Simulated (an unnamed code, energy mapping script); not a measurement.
# LuNiN2: J from the energies of magnetic orders, part 2 of 3

How strongly do the moments of LuNiN2 couple under PBE+U with a computed U? The plan is to run several orders and fit a Heisenberg model.

PBE with U on Ni d by linear response, ortho-atomic projectors; plane waves, U on orthogonalised atomic orbitals unless named otherwise, collinear spin, no spin–orbit coupling.

So far. Step 4 (Parallel start in cell A (8 atoms)): The run ends ferromagnetic.

## Step 5: Run 2 (compensated +−; cell A, 8 atoms)

Level of this step: PBE with U = 9.78 eV on Ni d, ortho-atomic projectors (unnamed code).

This order reverses 2 of the 2 neighbours at 3.49 Å, 2 of the 4 neighbours at 3.94 Å and 2 of the 2 neighbours at 4.13 Å, counted for an average magnetic atom.

The input, input.yaml:

```yaml
crystal:
  lattice:
    - [0.0, -2.066690581, -3.349854372]
    - [-3.493255003, 2.066690581, -3.349854372]
    - [3.493255003, 2.066690581, -3.349854372]
  atoms:
    - { symbol: Lu, position: [0.959423524, 0.479711762, 0.479711762] }
    - { symbol: Lu, position: [0.959423524, 0.979711762, 0.979711762] }
    - { symbol: Ni, position: [0.606017819, 0.05300891, 0.55300891], spin: 2.0 }
    - { symbol: Ni, position: [0.606017819, 0.55300891, 0.05300891], spin: -2.0 }
    - { symbol: "N", position: [0.147633128, 0.00096285, 0.50096285] }
    - { symbol: "N", position: [0.147633128, 0.50096285, 0.00096285] }
    - { symbol: "N", position: [0.501925699, 0.823816564, 0.323816564] }
    - { symbol: "N", position: [0.501925699, 0.323816564, 0.823816564] }
magnetization:
  spin_polarized: true
kpoints:
  mp_grid: { grid: [10, 7, 7] }
hamiltonian:
  xc: pbe
  hubbard:
    sites:
      - { species: Ni, l: d, u_eff: 9.78 }
      - { site: 2, l: d, u_eff: 9.78, starting_ns: [{ spin: up, occupation_matrix: ni2_major }, { spin: down, occupation_matrix: ni2_minor }] }
      - { site: 3, l: d, u_eff: 9.78, starting_ns: [{ spin: up, occupation_matrix: ni2_minor }, { spin: down, occupation_matrix: ni2_major }] }
    projectors: ortho-atomic
    occupation_matrices:
      ni2_major:
        matrix:
          - [0.954, 0.0, 0.0, 0.015, 0.0]
          - [0.0, 0.981, 0.0, 0.0, 0.0]
          - [0.0, 0.0, 0.964, 0.0, 0.0]
          - [0.015, 0.0, 0.0, 0.958, 0.0]
          - [0.0, 0.0, 0.0, 0.0, 0.978]
      ni2_minor:
        matrix:
          - [0.938, 0.0, 0.0, 0.027, 0.0]
          - [0.0, 0.976, 0.0, 0.0, 0.0]
          - [0.0, 0.0, 0.15, 0.0, 0.0]
          - [0.027, 0.0, 0.0, 0.941, 0.0]
          - [0.0, 0.0, 0.0, 0.0, 0.973]
scf:
  occupations: { method: fermi_dirac, width: 0.05 }
output:
  eigenvalues: true
```

On the command line:

```bash
> dft run input.yaml --threads 4 --pin off --max-ram 8192MiB --backend cpu --events-out ev --progress --plain --runs-dir out
```

Numbers of over 12 decimals in the logs are rounded to 6 here.

Log:

```text
[...]
Crystal: 8 atoms, lattice volume = 96.737 Å³
Basis set: ecut = 420 eV, 1899 PW (Γ)
Bands: 66, of which v1, the nominal top of the filled ones, is band 53 counted from 1 (52 counted from 0)
Symmetry: 2 space group operations
[...]
k-points: 144 of 490 (time reversal used)
[...]
Starting moments: Σ|m| = 4 μB on 2 of 8 sites
[...]
SCF iter   1: F=—  HF=-42678.398778 eV  |F-HF|=—  |Δ(HF+E_count)|=         —  Δρ=1.02e-1 (↑1.02e-1 ↓1.02e-1)  dr2=1.71e1  dr2_m=4.71e0  M=0.000 μB ∫|m|=1.889 μB  β_m=0.30  ethr=3.10e-3  ⟨swp⟩=5.2  Hψ=41114  notcnv=0  defer=79
[...]
SCF iter  20: F=-42675.206664 eV  HF=-42675.206664 eV  |F-HF|=1.66e-8  |Δ(HF+E_count)|=   1.70e-7  Δρ=3.17e-6 (↑3.17e-6 ↓3.17e-6)  dr2=7.97e-9  dr2_m=3.59e-9  M=0.000 μB ∫|m|=2.003 μB  ethr=3.75e-11  ⟨swp⟩=4.5  Hψ=30404  notcnv=0
SCF 1 converged in 20 iterations: F = -42675.206664 eV  dr2 = 7.97e-9
[...]
SCF converged after 20 iterations
Magnetization: 0.0000 μB (53.0000 up, 53.0000 down)
Absolute magnetization: 1.9982 μB (∫|ρ↑−ρ↓|, with the PAW one-centre terms)
[...]
Per-site moments (μB) at R_I (Å): [(7.044974192638989e-17, 0.980092), (-5.935869251504208e-17, 0.980092), (0.849294, 0.817638), (-0.849294, 0.817638), (-0.015061, 0.604076), (0.015061, 0.604076), (0.00072297, 0.604076), (-0.00072297, 0.604076)]
Free energy (F): -42675.206664 eV
[...]
Internal energy: -42675.191694 eV  (E = F + TS)
E sigma→0 (E₀):  -42675.199179 eV
Entropy (-TS):   -0.014970 eV (-1.871 meV/atom)
Fermi energy:    15.779712 eV
[...]
--- Specified on-site occupations, and those of the state reported ---
  electrons in the specified blocks: 17.6260 specified, 17.6333 found
[...]
--- Band table (eV; the first three rows and the last of 288) ---
  k-point 0 ↑: bands = [... 49 lower, 13.4539, 13.5808, 14.2063, 14.6994, 15.4633, 16.7501, 18.5462, 18.5717, ... 9 higher]
  k-point 1 ↑: bands = [... 49 lower, 13.3521, 13.5127, 14.1282, 14.8330, 15.6666, 16.9652, 18.3775, 18.5784, ... 9 higher]
  k-point 2 ↑: bands = [... 49 lower, 13.0674, 13.5466, 14.1402, 14.9151, 16.2080, 17.3062, 18.2425, 18.5882, ... 9 higher]
  k-point 143 ↓: bands = [... 49 lower, 13.3782, 13.5888, 15.0431, 16.1054, 16.9313, 17.0600, 18.6804, 19.2501, ... 9 higher]
Occupation matrices written to <dir>
```

Wall time 77 s (4 threads of Arm Neoverse V1, shared host); peak memory 1.5 GiB.

Spin moment in the sphere by atom:

| atom | spin moment in the sphere (μB) |
| --- | --- |
| Lu1 | 0.000 |
| Lu2 | 0.000 |
| Ni3 | 0.849 |
| Ni4 | -0.849 |
| N5 | -0.015 |
| N6 | 0.015 |
| N7 | 0.001 |
| N8 | -0.001 |

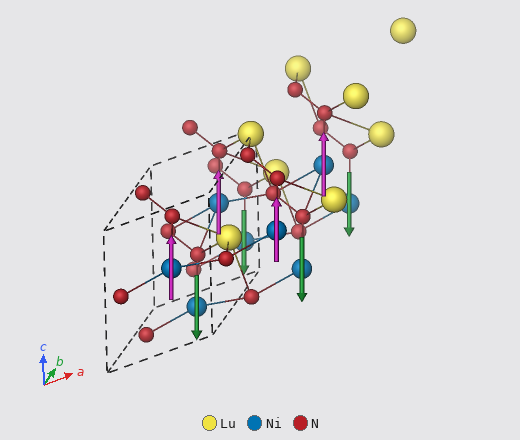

Spin moment in the sphere as arrows, the longest 0.849 μB. Up and down stand for the sign. Arrows give size and sign along the axis of quantisation, drawn up and down the page. The two directions have two colours. Bonds to atoms that aren't drawn are left out. 2×2×1 cells are drawn. Some periodic images of atoms are drawn too.

The run ends antiferromagnetic, 87.45 meV a magnetic atom above the parallel order of its cell (energies taken at zero occupation width, not the printed F).

## Step 6: Order 3: parallel, cell B of 8 atoms

A new cell needs its own zero of energy.

This run holds the same structure in another cell (a 3.936 → 4.133 Å, α 83.2 → 79.1°, β 70.4 → 66.9°, γ 70.4 → 66.9°).

The input, input.yaml:

```yaml
crystal:
  lattice:
    - [0.0, 4.133381162, 0.0]
    - [-3.493255003, 2.066690581, -3.349854372]
    - [-3.493255003, 2.066690581, 3.349854372]
  atoms:
    - { symbol: Lu, position: [0.5, 0.459423524, 0.540576476] }
    - { symbol: Lu, position: [0.0, 0.959423524, 0.040576476] }
    - { symbol: Ni, position: [0.75, 0.856017819, 0.643982181], spin: 2.0 }
    - { symbol: Ni, position: [0.25, 0.356017819, 0.143982181], spin: 2.0 }
    - { symbol: "N", position: [0.927146286, 0.574779413, 0.925220586] }
    - { symbol: "N", position: [0.427146286, 0.074779414, 0.425220587] }
    - { symbol: "N", position: [0.572853714, 0.574779414, 0.925220586] }
    - { symbol: "N", position: [0.072853714, 0.074779414, 0.425220587] }
magnetization:
  spin_polarized: true
kpoints:
  mp_grid: { grid: [10, 10, 10] }
hamiltonian:
  xc: pbe
  hubbard:
    sites:
      - { species: Ni, l: d, u_eff: 9.78 }
      - { site: 2, l: d, u_eff: 9.78, starting_ns: [{ spin: up, occupation_matrix: ni2_major }, { spin: down, occupation_matrix: ni2_minor }] }
      - { site: 3, l: d, u_eff: 9.78, starting_ns: [{ spin: up, occupation_matrix: ni2_major }, { spin: down, occupation_matrix: ni2_minor }] }
    projectors: ortho-atomic
    occupation_matrices:
      ni2_major:
        matrix:
          - [0.954, 0.0, 0.0, 0.015, 0.0]
          - [0.0, 0.981, 0.0, 0.0, 0.0]
          - [0.0, 0.0, 0.964, 0.0, 0.0]
          - [0.015, 0.0, 0.0, 0.958, 0.0]
          - [0.0, 0.0, 0.0, 0.0, 0.978]
      ni2_minor:
        matrix:
          - [0.938, 0.0, 0.0, 0.027, 0.0]
          - [0.0, 0.976, 0.0, 0.0, 0.0]
          - [0.0, 0.0, 0.15, 0.0, 0.0]
          - [0.027, 0.0, 0.0, 0.941, 0.0]
          - [0.0, 0.0, 0.0, 0.0, 0.973]
scf:
  occupations: { method: fermi_dirac, width: 0.05 }
output:
  eigenvalues: true
```

Log:

```text
[...]
Crystal: 8 atoms, lattice volume = 96.737 Å³
Basis set: ecut = 420 eV, 1883 PW (Γ)
Bands: 66, of which v1, the nominal top of the filled ones, is band 53 counted from 1 (52 counted from 0)
Symmetry: 8 space group operations
[...]
k-points: 171 of 1000 (time reversal used)
[...]
Starting moments: Σ|m| = 4 μB on 2 of 8 sites
[...]
k-point 1 ↑: bands = [... 49 lower, 11.8802, 13.6683, 14.7654, 15.0405, 15.1459, 15.4000, 16.9975, 18.4770, ... 9 higher]
  k-point 2 ↑: bands = [... 49 lower, 11.8111, 13.7475, 14.9670, 15.0417, 15.3453, 15.7032, 16.7542, 18.4329, ... 9 higher]
  k-point 170 ↓: bands = [... 49 lower, 12.6281, 14.3674, 14.3674, 17.5565, 17.5565, 18.3491, 18.3491, 19.0213, ... 9 higher]
Occupation matrices written to <dir>
[key lines of the parts left out:]
SCF converged after 16 iterations
Magnetization: 1.7131 μB (53.8566 up, 52.1434 down)
Free energy (F): -42675.379324 eV
Fermi energy:    15.931365 eV
```

Run time: 2.3 min. Hardware: 4 threads; peak memory 1.9 GiB; 9 min of CPU time.

The run ends ferromagnetic. For each magnetic atom its energy differs from the parallel run of the first cell by -0.28 meV, an error that one common reference would have brought in.

## Step 7: Order 4: compensated +−, cell B of 8 atoms

This order reverses 2 of the 2 neighbours at 3.49 Å, 4 of the 4 neighbours at 3.94 Å and 0 of the 2 neighbours at 4.13 Å, counted for an average magnetic atom.

Changes to input.yaml since step 6:

```diff
@@ -9,3 +9,3 @@
     - { symbol: Ni, position: [0.75, 0.856017819, 0.643982181], spin: 2.0 }
-    - { symbol: Ni, position: [0.25, 0.356017819, 0.143982181], spin: 2.0 }
+    - { symbol: Ni, position: [0.25, 0.356017819, 0.143982181], spin: -2.0 }
     - { symbol: "N", position: [0.927146286, 0.574779413, 0.925220586] }
@@ -24,3 +24,3 @@
       - { site: 2, l: d, u_eff: 9.78, starting_ns: [{ spin: up, occupation_matrix: ni2_major }, { spin: down, occupation_matrix: ni2_minor }] }
-      - { site: 3, l: d, u_eff: 9.78, starting_ns: [{ spin: up, occupation_matrix: ni2_major }, { spin: down, occupation_matrix: ni2_minor }] }
+      - { site: 3, l: d, u_eff: 9.78, starting_ns: [{ spin: up, occupation_matrix: ni2_minor }, { spin: down, occupation_matrix: ni2_major }] }
     projectors: ortho-atomic
```

Log:

```text
[...]
Crystal: 8 atoms, lattice volume = 96.737 Å³
Basis set: ecut = 420 eV, 1883 PW (Γ)
Bands: 66, of which v1, the nominal top of the filled ones, is band 53 counted from 1 (52 counted from 0)
Symmetry: 4 space group operations
[...]
k-points: 171 of 1000 (time reversal used)
[...]
Starting moments: Σ|m| = 4 μB on 2 of 8 sites
[...]
k-point 1 ↑: bands = [... 49 lower, 13.5552, 14.7750, 15.0296, 15.1667, 15.4925, 15.5740, 18.5442, 19.0596, ... 9 higher]
  k-point 2 ↑: bands = [... 49 lower, 13.4445, 14.8514, 15.0487, 15.3539, 15.5660, 15.8550, 18.4974, 19.1207, ... 9 higher]
  k-point 170 ↓: bands = [... 49 lower, 12.6571, 13.7519, 14.3264, 14.5200, 17.5048, 17.7854, 18.3407, 18.5480, ... 9 higher]
Occupation matrices written to <dir>
[key lines of the parts left out:]
SCF converged after 17 iterations
Magnetization: 0.0000 μB (53.0000 up, 53.0000 down)
Free energy (F): -42675.157181 eV
Fermi energy:    15.676848 eV
```

Wall time 2.4 min (4 threads); peak memory 1.9 GiB; 9.4 min of CPU time.

The run ends antiferromagnetic, 112.23 meV a magnetic atom above the parallel order of its cell (energies taken at zero occupation width, not the printed F).

## Step 8: Order 5: parallel, cell C of 8 atoms

A new cell needs its own zero of energy.

This run holds the same structure in another cell (a 4.133 → 3.936 Å, b 5.263 → 3.936 Å, c 5.263 → 6.987 Å, α 79.1 → 90.0°, β 66.9 → 90.0°, γ 66.9 → 116.7°).

The input, input.yaml:

```yaml
crystal:
  lattice:
    - [0.0, 2.066690581, 3.349854372]
    - [0.0, 2.066690581, -3.349854372]
    - [-6.986510006, 0.0, 0.0]
  atoms:
    - { symbol: Lu, position: [0.040576476, 0.959423524, 0.5] }
    - { symbol: Lu, position: [0.040576476, 0.959423524, 0.0] }
    - { symbol: Ni, position: [0.393982181, 0.606017819, 0.25], spin: 2.0 }
    - { symbol: Ni, position: [0.393982181, 0.606017819, 0.75], spin: 2.0 }
    - { symbol: "N", position: [0.852366872, 0.501925699, 0.25] }
    - { symbol: "N", position: [0.852366872, 0.501925699, 0.75] }
    - { symbol: "N", position: [0.498074301, 0.147633128, 0.25] }
    - { symbol: "N", position: [0.498074301, 0.147633128, 0.75] }
magnetization:
  spin_polarized: true
kpoints:
  mp_grid: { grid: [10, 10, 5] }
hamiltonian:
  xc: pbe
  hubbard:
    sites:
      - { species: Ni, l: d, u_eff: 9.78 }
      - { site: 2, l: d, u_eff: 9.78, starting_ns: [{ spin: up, occupation_matrix: ni2_major }, { spin: down, occupation_matrix: ni2_minor }] }
      - { site: 3, l: d, u_eff: 9.78, starting_ns: [{ spin: up, occupation_matrix: ni2_major }, { spin: down, occupation_matrix: ni2_minor }] }
    projectors: ortho-atomic
    occupation_matrices:
      ni2_major:
        matrix:
          - [0.954, 0.0, 0.0, 0.015, 0.0]
          - [0.0, 0.981, 0.0, 0.0, 0.0]
          - [0.0, 0.0, 0.964, 0.0, 0.0]
          - [0.015, 0.0, 0.0, 0.958, 0.0]
          - [0.0, 0.0, 0.0, 0.0, 0.978]
      ni2_minor:
        matrix:
          - [0.938, 0.0, 0.0, 0.027, 0.0]
          - [0.0, 0.976, 0.0, 0.0, 0.0]
          - [0.0, 0.0, 0.15, 0.0, 0.0]
          - [0.027, 0.0, 0.0, 0.941, 0.0]
          - [0.0, 0.0, 0.0, 0.0, 0.973]
scf:
  occupations: { method: fermi_dirac, width: 0.05 }
output:
  eigenvalues: true
```

Log:

```text
[...]
Crystal: 8 atoms, lattice volume = 96.737 Å³
Basis set: ecut = 420 eV, 1911 PW (Γ)
Bands: 66, of which v1, the nominal top of the filled ones, is band 53 counted from 1 (52 counted from 0)
Symmetry: 8 space group operations
[...]
k-points: 93 of 500 (time reversal used)
[...]
Starting moments: Σ|m| = 4 μB on 2 of 8 sites
[...]
k-point 1 ↑: bands = [... 49 lower, 11.9947, 12.9783, 13.3968, 14.4828, 14.8861, 15.4805, 16.7505, 17.5275, ... 9 higher]
  k-point 2 ↑: bands = [... 49 lower, 11.7960, 12.9061, 13.0518, 14.8353, 15.0245, 15.9209, 16.3852, 17.6668, ... 9 higher]
  k-point 92 ↓: bands = [... 49 lower, 13.7482, 15.1926, 15.2361, 15.9719, 16.6247, 19.4130, 19.5733, 19.5772, ... 9 higher]
Occupation matrices written to <dir>
[key lines of the parts left out:]
SCF converged after 16 iterations
Magnetization: 1.7041 μB (53.8520 up, 52.1480 down)
Free energy (F): -42675.378636 eV
Fermi energy:    15.948377 eV
```

Elapsed: 76 s, on 4 threads; peak memory 1.2 GiB.

The run ends ferromagnetic. For each magnetic atom its energy differs from the parallel run of the first cell by 0.07 meV, an error that one common reference would have brought in.

## Step 9: Run 6 (compensated +−; cell C, 8 atoms)

This order reverses 2 of the 2 neighbours at 3.49 Å, 0 of the 4 neighbours at 3.94 Å and 0 of the 2 neighbours at 4.13 Å, counted for an average magnetic atom.

Changes to input.yaml since step 8:

```diff
@@ -9,3 +9,3 @@
     - { symbol: Ni, position: [0.393982181, 0.606017819, 0.25], spin: 2.0 }
-    - { symbol: Ni, position: [0.393982181, 0.606017819, 0.75], spin: 2.0 }
+    - { symbol: Ni, position: [0.393982181, 0.606017819, 0.75], spin: -2.0 }
     - { symbol: "N", position: [0.852366872, 0.501925699, 0.25] }
@@ -24,3 +24,3 @@
       - { site: 2, l: d, u_eff: 9.78, starting_ns: [{ spin: up, occupation_matrix: ni2_major }, { spin: down, occupation_matrix: ni2_minor }] }
-      - { site: 3, l: d, u_eff: 9.78, starting_ns: [{ spin: up, occupation_matrix: ni2_major }, { spin: down, occupation_matrix: ni2_minor }] }
+      - { site: 3, l: d, u_eff: 9.78, starting_ns: [{ spin: up, occupation_matrix: ni2_minor }, { spin: down, occupation_matrix: ni2_major }] }
     projectors: ortho-atomic
```

Log:

```text
[...]
Crystal: 8 atoms, lattice volume = 96.737 Å³
Basis set: ecut = 420 eV, 1911 PW (Γ)
Bands: 66, of which v1, the nominal top of the filled ones, is band 53 counted from 1 (52 counted from 0)
Symmetry: 4 space group operations
[...]
k-points: 93 of 500 (time reversal used)
[...]
Starting moments: Σ|m| = 4 μB on 2 of 8 sites
[...]
k-point 1 ↑: bands = [... 49 lower, 12.9455, 13.3489, 14.4961, 14.8730, 15.6264, 16.7864, 17.5753, 18.3084, ... 9 higher]
  k-point 2 ↑: bands = [... 49 lower, 12.8688, 13.0236, 14.8268, 15.0086, 16.0160, 16.4627, 17.7077, 17.9426, ... 9 higher]
  k-point 92 ↓: bands = [... 49 lower, 13.6708, 15.0938, 15.1682, 15.9123, 16.5704, 17.1916, 19.3886, 19.5620, ... 9 higher]
Occupation matrices written to <dir>
[key lines of the parts left out:]
SCF converged after 17 iterations
Magnetization: 0.0000 μB (53.0000 up, 53.0000 down)
Free energy (F): -42675.379219 eV
Fermi energy:    15.964284 eV
```

Run time: 40 s. Hardware: 4 threads; peak memory 1.1 GiB; 2.6 min of CPU time.

The run ends antiferromagnetic, 0.45 meV a magnetic atom below the parallel order of its cell (energies taken at zero occupation width, not the printed F).

## Step 10: Parallel start in cell D (8 atoms)

The parallel order again, as the reference for this cell.

This run holds the same structure in another cell (a 3.936 → 3.493 Å, b 3.936 → 4.133 Å, c 6.987 → 6.700 Å, γ 116.7 → 90.0°).

The input, input.yaml:

```yaml
crystal:
  lattice:
    - [3.493255003, 0.0, 0.0]
    - [0.0, -4.133381162, 0.0]
    - [0.0, 0.0, -6.699708744]
  atoms:
    - { symbol: Lu, position: [0.0, 0.5, 0.459423524] }
    - { symbol: Lu, position: [0.0, 0.0, 0.959423524] }
    - { symbol: Ni, position: [0.5, 0.5, 0.106017819], spin: 2.0 }
    - { symbol: Ni, position: [0.5, 0.0, 0.606017819], spin: 2.0 }
    - { symbol: "N", position: [0.5, 0.322853714, 0.824779413] }
    - { symbol: "N", position: [0.5, 0.822853714, 0.324779414] }
    - { symbol: "N", position: [0.5, 0.677146286, 0.824779414] }
    - { symbol: "N", position: [0.5, 0.177146286, 0.324779414] }
magnetization:
  spin_polarized: true
kpoints:
  mp_grid: { grid: [10, 9, 6] }
hamiltonian:
  xc: pbe
  hubbard:
    sites:
      - { species: Ni, l: d, u_eff: 9.78 }
      - { site: 2, l: d, u_eff: 9.78, starting_ns: [{ spin: up, occupation_matrix: ni2_major }, { spin: down, occupation_matrix: ni2_minor }] }
      - { site: 3, l: d, u_eff: 9.78, starting_ns: [{ spin: up, occupation_matrix: ni2_major }, { spin: down, occupation_matrix: ni2_minor }] }
    projectors: ortho-atomic
    occupation_matrices:
      ni2_major:
        matrix:
          - [0.954, 0.0, 0.0, 0.015, 0.0]
          - [0.0, 0.981, 0.0, 0.0, 0.0]
          - [0.0, 0.0, 0.964, 0.0, 0.0]
          - [0.015, 0.0, 0.0, 0.958, 0.0]
          - [0.0, 0.0, 0.0, 0.0, 0.978]
      ni2_minor:
        matrix:
          - [0.938, 0.0, 0.0, 0.027, 0.0]
          - [0.0, 0.976, 0.0, 0.0, 0.0]
          - [0.0, 0.0, 0.15, 0.0, 0.0]
          - [0.027, 0.0, 0.0, 0.941, 0.0]
          - [0.0, 0.0, 0.0, 0.0, 0.973]
scf:
  occupations: { method: fermi_dirac, width: 0.05 }
output:
  eigenvalues: true
```

Log:

```text
[...]
Crystal: 8 atoms, lattice volume = 96.737 Å³
Basis set: ecut = 420 eV, 1885 PW (Γ)
Bands: 66, of which v1, the nominal top of the filled ones, is band 53 counted from 1 (52 counted from 0)
Symmetry: 8 space group operations
[...]
k-points: 120 of 540 (time reversal used)
[...]
Starting moments: Σ|m| = 4 μB on 2 of 8 sites
[...]
k-point 1 ↑: bands = [... 49 lower, 12.3221, 13.9155, 14.7097, 14.9613, 15.4519, 16.8500, 17.0188, 18.6088, ... 9 higher]
  k-point 2 ↑: bands = [... 49 lower, 12.1065, 14.5561, 14.7666, 14.9116, 15.8499, 16.1643, 16.7788, 18.6760, ... 9 higher]
  k-point 119 ↓: bands = [... 49 lower, 13.4134, 13.5231, 13.5231, 16.7746, 16.7746, 18.5179, 18.5179, 20.1692, ... 9 higher]
Occupation matrices written to <dir>
[key lines of the parts left out:]
SCF converged after 16 iterations
Magnetization: 1.7087 μB (53.8544 up, 52.1456 down)
Free energy (F): -42675.378280 eV
Fermi energy:    15.946481 eV
```

Elapsed: 1.7 min, on 4 threads; peak memory 1.5 GiB.

The run ends ferromagnetic. For each magnetic atom its energy differs from the parallel run of the first cell by 0.39 meV, an error that one common reference would have brought in.

[end of part 2 of 3]

[Logs and program files are shortened in this print: banners, set-up blocks, solver, clock and traceback lines can be left out without a mark of their own.]

[Logs are printed without paths, hosts, clocks, repeated set-up lines and the standing remarks that a program may print on its own settings, such as how far it seeks lower states.]

[Hosts, paths, dates, database ids (printed as entryN), source tags and the programs' standing remarks are cut or masked in the printed files.]

[Where a cell is said to come from a database of computed structures, the database is the Materials Project.]
